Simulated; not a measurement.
# Atoms in TiPd

TiPd, trigonal, space group R3̄m (No. 166), with a = 4.408 Å and c = 21.907 Å. This is the relaxed structure, by PBEsol.

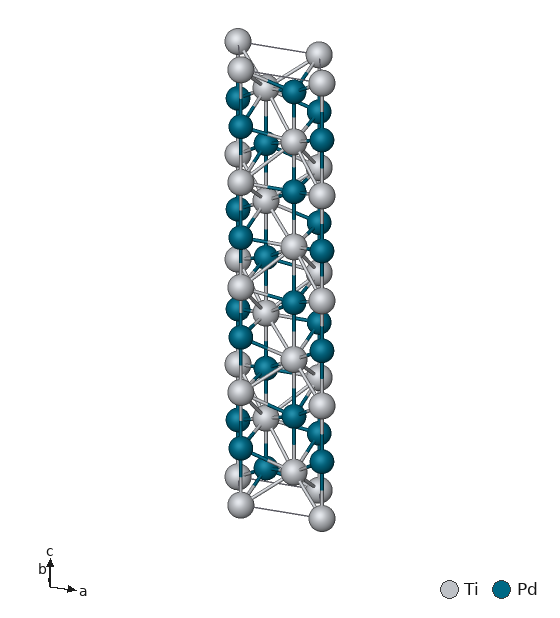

Of the 12 Ti atoms in the cell, 9 have eight Pd and six Ti neighbours, 2.59–3.25 Å away. The other 3 have eight Pd neighbours, two at 2.51 Å and six at 2.66 Å, at the corners of a distorted cube. Around each Pd lie eight Ti, at the corners of a distorted cube, 2.51–2.86 Å away.

The conventional cell holds 12 formula units in 368.7 Å³, which makes a density of 8.34 g/cm³.

Run time: 2.4 min on 4 threads of Arm Neoverse V1, shared host (cell relaxation, PBEsol, TiPd, 8 atoms, k-mesh 10×10×10, cutoff 420 eV).
